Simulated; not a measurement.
# Pt_Si in SiC: formation energy and charge states

Pt on a Si site (Pt_Si) in SiC (P6₃mc), in a supercell of 108 atoms. The energies are r²SCAN results of an electronic-structure code. Formation energies are given with chemical potentials of the pure elements. For Si that is the Si-rich limit. Other conditions shift all charge states alike, by an amount that depends on the compounds of Pt too. The solid line is the lowest formation energy, dotted lines continue each charge state, and the slope is the charge.

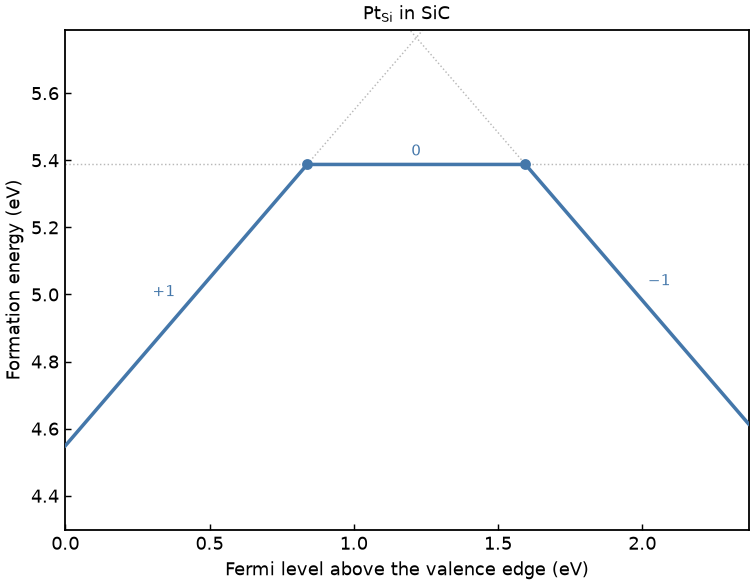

As the Fermi level rises through the gap, the lowest state goes +1 → 0 → −1. The transition levels are ε(+1/0) = 0.84 eV and ε(0/−1) = 1.60 eV, counted from the valence edge.

| charge state | formation energy at the valence edge (eV) | at the conduction edge (eV) |
| --- | --- | --- |
| +1 | 4.55 | 6.92 |
| 0 | 5.39 | 5.39 |
| −1 | 6.98 | 4.61 |

Charge states from +1 to −1 were run. Charged states carry corrections for the periodic images and the potential's zero, of up to 0.35 eV. The gap is 2.37 eV in r²SCAN, as a rule still less than the measured one. The chemical potential of Pt is that of the pure element; where a compound with the host's elements holds it more firmly, the true limit is lower, which raises all these energies alike and leaves the levels alone.

Unless a measurement is named, the values are calculated.

Measured cost of this study's runs, whether or not they are used above, all on 4 threads of Arm Neoverse V1, shared host:

| run | level | formula | atoms | charge | k-mesh | cutoff | runs | wall time |
| --- | --- | --- | --- | --- | --- | --- | --- | --- |
| relaxation of atoms | r2SCAN, spin-polarised | Si53PtC54 | 108 | -1 | 1×1×1 | 500 eV | 1 | 11 min |
| relaxation of atoms | r2SCAN | Si53PtC54 | 108 | 0 | 1×1×1 | 500 eV | 1 | 3.9 min |
| relaxation of atoms | r2SCAN, spin-polarised | Si53PtC54 | 108 | +1 | 1×1×1 | 500 eV | 1 | 9.6 min |
| relaxation of atoms | r2SCAN, spin-polarised | Si53PtC54 | 108 | 0 | 1×1×1 | 500 eV | 1 | 10 min |
| relaxation of atoms and bands | r2SCAN | SiC | 12 | 0 | 3×3×1 | 500 eV | 1 | 65 s |
| SCF and fields at the nuclei, from a saved state | r2SCAN, spin-polarised | Si53PtC54 | 108 | -1 | 2×2×2 | 500 eV | 1 | 10 min |
| SCF, from a saved state | r2SCAN | Si53PtC54 | 108 | 0 | 2×2×2 | 500 eV | 3 | 4.2 to 4.8 min each |
| SCF and fields at the nuclei, from a saved state | r2SCAN, spin-polarised | Si53PtC54 | 108 | +1 | 2×2×2 | 500 eV | 1 | 10 min |
| SCF and fields at the nuclei, from a saved state | r2SCAN, spin-polarised | Si53PtC54 | 108 | 0 | 2×2×2 | 500 eV | 1 | 14 min |
| SCF and bands | r2SCAN | SiC | 12 | 0 | 6×6×2 | 500 eV | 1 | 75 s |
| place-levels (post-processing) | r2SCAN | Si53PtC54 | 108 | 0 | – | – | 1 | 0.58 s |

Each time is that of one step. Some steps read the files of earlier runs, which need not all be listed here.
